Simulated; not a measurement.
# Wannier-function calculation of GaSb (part 1 of 2)

The run: Wannier-function calculation of GaSb (F-43m, 2 atoms in the cell). Method and program: maximally localised Wannier functions of HSE06 bands, plane waves, PAW, no spin polarisation (unnamed code).

The structure derives from an entry of the Crystallography Open Database. The geometry comes from this level: r2SCAN. It belongs to a series of runs on one base structure; here: cation s and anion p, disentangled.

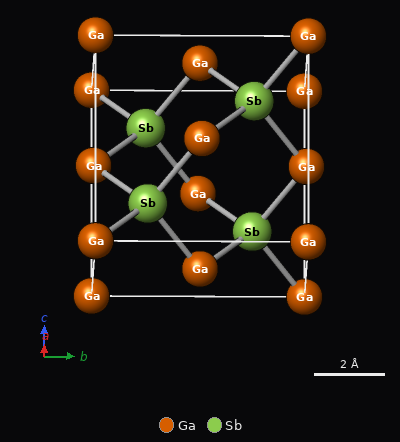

Fig. 1: The structure (ball-and-stick view of the cell 4 times as large as that of the calculation, set on its symmetry axes, seen at an oblique angle). An atom can appear more than once, as a periodic image.

Summary:

- outcome: converged
- space group (tolerance 0.01 Å): F-43m (216)
- electrons treated: 28
- free energy: −10272.6568 eV
- total spread of the Wannier functions: 15.739 Å²
- Fermi energy: 7.681 eV
- gap on the k-point mesh: 0.77 eV
- hardware: 4 threads of Arm Neoverse V2, 24 GiB of memory available, shared host
- wall time: 4.9 min (CPU time 18 min)
- peak memory: 1.9 GiB

The input:
```yaml
crystal:
  lattice:
    - [0.0, 3.0658848223, 3.0658848223]
    - [3.0658848223, 0.0, 3.0658848223]
    - [3.0658848223, 3.0658848223, 0.0]
  atoms:
    - { symbol: Ga, position: [0.0, 0.0, 0.0] }
    - { symbol: Sb, position: [0.25, 0.25, 0.25] }
kpoints:
  mp_grid: { grid: [6, 6, 6] }
  band_path:
    path:
      - [0.0, 0.0, 0.0]
      - [-0.5, -0.5, 0.0]
      - [-0.375, -0.375, 0.25]
      - [-0.375, 0.0, 0.375]
      - [0.0, 0.0, 0.5]
      - [-0.5, -0.25, 0.25]
    npoints: 1
hamiltonian:
  xc: hse06
scf:
  occupations: { method: fermi_dirac, width: 0.02 }
  n_extra_bands: 6
output:
  forces: false
  stress: false
  eigenvalues: true
  wannier:
    kmesh: [6, 6, 6]
    projections: [{ species: Ga, l: s, shell: 4 }, { species: Sb, l: p, shell: 5 }]
    minimise: true
    write_hr: true
    conv_tol: 1.0e-08
    max_iter: 3000
    disentanglement: { window: [-2.72, 20.06], frozen_window: [0.28, 8.86] }
  write_density: true
  write_potential: true
  elf: true
  volumetric_format: npy
```

File wannier.win:
```
! dft wannier90 interface
! projections by site (counted from 0) and shell: 0 4S, 1 5P
! states of the run's bands (counted from 1): 1-24
num_bands = 24
num_wann  = 4
num_iter  = 2000
conv_tol = 1e-8
conv_window = 5
dis_win_min = -2.72
dis_win_max = 20.06
dis_froz_min = 0.28
dis_froz_max = 8.86
dis_num_iter = 10000
guiding_centres = true
write_hr = true

begin unit_cell_cart
Ang
                      0.0             3.0658848223             3.0658848223
             3.0658848223                      0.0             3.0658848223
             3.0658848223             3.0658848223                      0.0
end unit_cell_cart

begin atoms_frac
Ga                       0.0                      0.0                      0.0
Sb                      0.25                     0.25                     0.25
end atoms_frac

mp_grid = 6 6 6
```

Command:
```bash
dft run input.yaml --threads 4 --pin off --max-ram 3686MiB --backend cpu --events-out ev --progress --plain --runs-dir out
```

The program's output:
```
scf.n_extra_bands = 6 over 14 filled bands (N_el = 28.0): the run solves 20 bands
Engine: dft, aarch64-unknown-linux-gnu
Pseudopotentials: kind: paw
Pseudopotential: Ga, paw, valence charge 13, recommended cutoff 420 eV (normal), Ga.paw
Pseudopotential: Sb, paw, valence charge 15, recommended cutoff 420 eV (normal), Sb.paw
Functional definition: HSE06
  parameter a = 0.25
  parameter omega = 0.11/bohr
  exchange = pbe_x - a*pbe_x_sr(omega) + a*exact_x_sr(omega)
  correlation = pbe_c
Crystal: 2 atoms, lattice volume = 57.636 Å³
Basis set: ecut = 420 eV, 1139 PW (Γ)
Bands: 20, of which v1, the nominal top of the filled ones, is band 14 counted from 1 (13 counted from 0)
Symmetry: 24 space group operations
Space group: F-43m (ITA 216), of the structure as read, at distance tolerance 3.9e-5 Å
k-points: 16 of 216 (time reversal used)
Non-local potential: Ga, projectors of the file, l = 0: 2, l = 1: 2, l = 2: 3, l = 3: 1
Non-local potential: Sb, projectors of the file, l = 0: 2, l = 1: 2, l = 2: 2, l = 3: 2
PAW form: soft (Blöchl's): semilocal exchange-correlation on the pseudo side does not see the compensation charge
PAW frozen core: Ga, regenerated for the run's functional, and the local potential with it (the file was generated under x = pbe(κ = 0.804, μ = 0.2195149727645171), c = pbe(β = 0.06672455060314922))
PAW frozen core: Sb, regenerated for the run's functional, and the local potential with it (the file was generated under x = pbe(κ = 0.804, μ = 0.2195149727645171), c = pbe(β = 0.06672455060314922))
PAW one-centre angular grid: Ga, 590 points (default); XC on 64 Gauss nodes
PAW one-centre angular grid: Sb, 590 points (default); XC on 64 Gauss nodes
Initial density: superposition of atomic densities (neutral atoms: chi_scale 0, normalization atom), corrected by the library's trained network
Initial wavefunctions: pseudopotential atomic-orbital guess
Functional: x = pbe(κ = 0.804, μ = 0.2195149727645171), c = pbe(β = 0.06672455060314922), warm-up for x = pbe(κ = 0.804, μ = 0.2195149727645171) + 0.25 (exact − pbe) at short range (hse, ω = 0.20786987370883472 Å⁻¹), c = pbe(β = 0.06672455060314922); HSE06 as pw.x's `hse` composes it (authors' and Libxc's form: `xc: wpbeh`)
SCF iter   1: F=—  HF=-10267.795427 eV  |F-HF|=—  |Δ(HF+E_count)|=         —  Δρ=1.09e-3  dr2=1.18e-3  ethr=1.77e-3  ⟨swp⟩=9.8  Hψ=1371  notcnv=1
preconditioner: auto → none  [insulator: Δε(μ)=0.387 eV  Ē_g=16.086 eV  σ=0.020 eV  W_gap=0.72  n_scr=14 (ndim 8)  ℏωp=20.8 eV  f_vac=0.093  D(μ)=0.34/eV (n_scr^D=0)]
iter 2 solved again at ethr=4.08e-7 eV; its pass at ethr=4.21e-6 eV (dr2=1.14e-4 eV) is discarded
SCF iter   2: F=—  HF=-10267.795829 eV  |F-HF|=—  |Δ(HF+E_count)|=   4.03e-4  Δρ=3.70e-4  dr2=1.15e-4  ethr=4.08e-7  ⟨swp⟩=2.2  Hψ=1628  notcnv=0  defer=3
SCF iter   3: F=—  HF=-10267.795876 eV  |F-HF|=—  |Δ(HF+E_count)|=   4.68e-5  Δρ=2.13e-4  dr2=2.63e-5  ethr=4.08e-7  ⟨swp⟩=3.7  Hψ=714  notcnv=0  defer=1
SCF iter   4: F=—  HF=-10267.795901 eV  |F-HF|=—  |Δ(HF+E_count)|=   2.51e-5  Δρ=5.47e-5  dr2=1.17e-6  ethr=9.39e-8  ⟨swp⟩=3.1  Hψ=706  notcnv=0  defer=1
SCF iter   5: F=—  HF=-10267.795904 eV  |F-HF|=—  |Δ(HF+E_count)|=   2.48e-6  Δρ=1.96e-5  dr2=1.43e-7  ethr=4.17e-9  ⟨swp⟩=3.0  Hψ=733  notcnv=0
SCF iter   6: F=—  HF=-10267.795904 eV  |F-HF|=—  |Δ(HF+E_count)|=   4.89e-7  Δρ=3.05e-6  dr2=2.95e-9  ethr=5.10e-10  ⟨swp⟩=3.1  Hψ=655  notcnv=0
SCF iter   7: F=-10267.795904 eV  HF=-10267.795904 eV  |F-HF|=2.95e-10  |Δ(HF+E_count)|=   7.80e-9  Δρ=6.89e-7  dr2=1.17e-10  ethr=1.06e-11  ⟨swp⟩=4.0  Hψ=860  notcnv=0
SCF 1 converged in 7 iterations: F = -10267.795904 eV  dr2 = 1.17e-10
  greatest PAW one-centre occupation: 0.995 electrons in one spin orbital (limit 2), on the Sb atom at site 1 (counted from 0), in its partial waves of l = 2
Initial density: handed on by an earlier stage of this run
Initial wavefunctions: those handed on with the density
Functional: x = pbe(κ = 0.804, μ = 0.2195149727645171) + 0.25 (exact − pbe) at short range (hse, ω = 0.20786987370883472 Å⁻¹), c = pbe(β = 0.06672455060314922); HSE06 as pw.x's `hse` composes it (authors' and Libxc's form: `xc: wpbeh`)
Exchange kernel: α = 0.2500, screened, ω = 0.2079 Å⁻¹, Wigner–Seitz truncation, v(0) = 1046.8483 eV·Å³, q-mesh 6×6×6, nearest image of the exchange supercell L = 26.01 Å, pair-density grid 18×18×18, without the augmentation charges, whose exchange is taken in its separable form by FFT convolution over the k-point mesh (sized by the pseudopotential files, 24×24×24 at the most), smooth part of the exact exchange by density-matrix convolution
Frozen-core exchange: fock
iter 1 solved again at ethr=6.04e-5 eV; its pass at ethr=1.00e-1 eV (dr2=1.69e-2 eV) is discarded
SCF iter   1: F=—  HF=-10272.662080 eV  |F-HF|=—  |Δ(HF+E_count)|=         —  Δρ=1.16e-2  dr2=3.01e-2  ethr=6.04e-5  ⟨swp⟩=4.7  Hψ=1771  notcnv=0
eigensolver tolerance schedule calibrated: the retry pair's looser diagonalisation under-reported the residual by θ = 0.38 (0.12/decade); ethr = c·dr2/N_el runs at the constant in force after the calibration composes with the one it found (an armed cap, an earlier calibration), c = 7.1e-2
preconditioner: auto → none  [insulator: Δε(μ)=0.642 eV  Ē_g=18.738 eV  σ=0.020 eV  W_gap=1.00  n_scr=14 (ndim 8)  ℏωp=20.8 eV  f_vac=0.086  D(μ)=0.00/eV (n_scr^D=0)]
SCF iter   2: F=—  HF=-10272.648301 eV  |F-HF|=—  |Δ(HF+E_count)|=   1.38e-2  Δρ=2.59e-3  dr2=2.95e-3  ethr=6.04e-5  ⟨swp⟩=4.0  Hψ=896  notcnv=0
SCF iter   3: F=—  HF=-10272.656854 eV  |F-HF|=—  |Δ(HF+E_count)|=   8.55e-3  Δρ=2.88e-3  dr2=1.67e-3  ethr=4.92e-6  ⟨swp⟩=4.1  Hψ=972  notcnv=0
SCF iter   4: F=—  HF=-10272.656720 eV  |F-HF|=—  |Δ(HF+E_count)|=   1.34e-4  Δρ=9.88e-4  dr2=2.96e-4  ethr=3.95e-6  ⟨swp⟩=3.0  Hψ=626  notcnv=0
SCF iter   5: F=—  HF=-10272.656732 eV  |F-HF|=—  |Δ(HF+E_count)|=   1.22e-5  Δρ=8.93e-5  dr2=1.89e-5  ethr=4.63e-7  ⟨swp⟩=3.0  Hψ=598  notcnv=0
SCF iter   6: F=—  HF=-10272.656931 eV  |F-HF|=—  |Δ(HF+E_count)|=   1.99e-4  Δρ=1.70e-4  dr2=6.85e-6  ethr=1.24e-8  ⟨swp⟩=4.3  Hψ=1040  notcnv=0
SCF iter   7: F=-10272.656925 eV  HF=-10272.656925 eV  |F-HF|=3.94e-9  |Δ(HF+E_count)|=   5.67e-6  Δρ=1.13e-5  dr2=1.81e-7  ethr=1.24e-8  ⟨swp⟩=4.0  Hψ=763  notcnv=0
SCF 2 stopped early in 7 iterations: F = -10272.656925 eV  dr2 = 1.81e-7
hybrid outer 1: dexx = +1.027e-2 eV, tail = 4.64e-5 eV
Exchange kernel: α = 0.2500, screened, ω = 0.2079 Å⁻¹, Wigner–Seitz truncation, v(0) = 1046.8483 eV·Å³, q-mesh 6×6×6, nearest image of the exchange supercell L = 26.01 Å, pair-density grid 18×18×18, without the augmentation charges, whose exchange is taken in its separable form by FFT convolution over the k-point mesh (sized by the pseudopotential files, 24×24×24 at the most), smooth part of the exact exchange by density-matrix convolution
Frozen-core exchange: fock
SCF iter   1: F=—  HF=-10272.656780 eV  |F-HF|=—  |Δ(HF+E_count)|=         —  Δρ=3.52e-5  dr2=1.30e-6  ethr=8.28e-7  ⟨swp⟩=3.9  Hψ=734  notcnv=0
preconditioner: auto → none  [insulator: Δε(μ)=0.771 eV  Ē_g=18.567 eV  σ=0.020 eV  W_gap=1.00  n_scr=14 (ndim 8)  ℏωp=20.8 eV  f_vac=0.086  D(μ)=0.00/eV (n_scr^D=0)]
iter 2 solved again at ethr=2.80e-10 eV; its pass at ethr=3.77e-9 eV (dr2=7.85e-8 eV) is discarded
SCF iter   2: F=—  HF=-10272.656780 eV  |F-HF|=—  |Δ(HF+E_count)|=   4.43e-7  Δρ=1.52e-5  dr2=1.69e-7  ethr=2.80e-10  ⟨swp⟩=2.6  Hψ=1425  notcnv=0  defer=6
SCF iter   3: F=-10272.656781 eV  HF=-10272.656781 eV  |F-HF|=2.25e-8  |Δ(HF+E_count)|=   6.56e-7  Δρ=7.46e-6  dr2=4.61e-8  ethr=2.79e-10  ⟨swp⟩=4.1  Hψ=765  notcnv=0  defer=2
SCF 3 converged in 3 iterations: F = -10272.656781 eV  dr2 = 4.61e-8
```

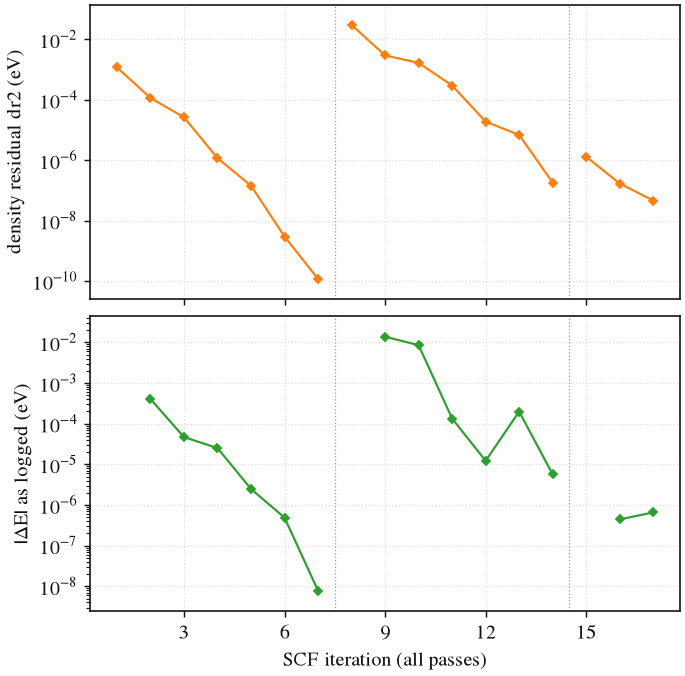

Fig. 2: Convergence of the self-consistent field: density residual dr2 and size of the energy change against the SCF iteration. The run starts with a semilocal functional; after that each stretch between dotted lines is one SCF of the hybrid functional between two exact rebuilds of the exchange operator by the outer loop. Early passes are stopped at a loose threshold. The passes take 7, 7 and 3 iterations.

```
hybrid outer 2: dexx = +7.372e-7 eV, tail = 1.21e-7 eV, Δε = 2.67e-3 eV (about 1.91e-4 eV left of the loop's levels)
NSCF: frozen V_eff on 6 k-points
NSCF: frozen V_eff on 19 k-points
the Wannier pass solved 19 of the 216 points of its mesh, and has the states at the others by symmetry: states obtained by the crystal's operations at points that were solved too leave a residual of 1.05e-13 eV (read by the count's bands and the next), within 6.67e-6 eV
NSCF: frozen V_eff on 19 k-points
the Wannier pass solved 19 of the 216 points of its mesh, and has the states at the others by symmetry: states obtained by the crystal's operations at points that were solved too leave a residual of 1.04e-13 eV (read by the count's bands and the next), within 6.67e-6 eV
NSCF: frozen V_eff on 19 k-points
the Wannier pass solved 19 of the 216 points of its mesh, and has the states at the others by symmetry: states obtained by the crystal's operations at points that were solved too leave a residual of 1.75e-13 eV (read by the count's bands and the next), within 6.67e-6 eV
hybrid SCF converged: 2 outer / 10 inner (+7 warm-up), last move |dexx| = 7.37e-7 eV, tail = 1.21e-7 eV
Stability not checked: this state was not tested for a lower state beside it, because the functional holds exact exchange (a hybrid, or Hartree-Fock), whose exchange loop this test does not read (fock_operator; see scf.lower_state_search)
Free energy (F): -10272.656781 eV
Frozen-core exchange: fock
Harris-Foulkes:  -10272.656781 eV  (|F-HF|=2.25e-8)
Internal energy: -10272.656781 eV  (E = F + TS)
E sigma→0 (E₀):  -10272.656781 eV
Fermi energy:    7.681333 eV
```
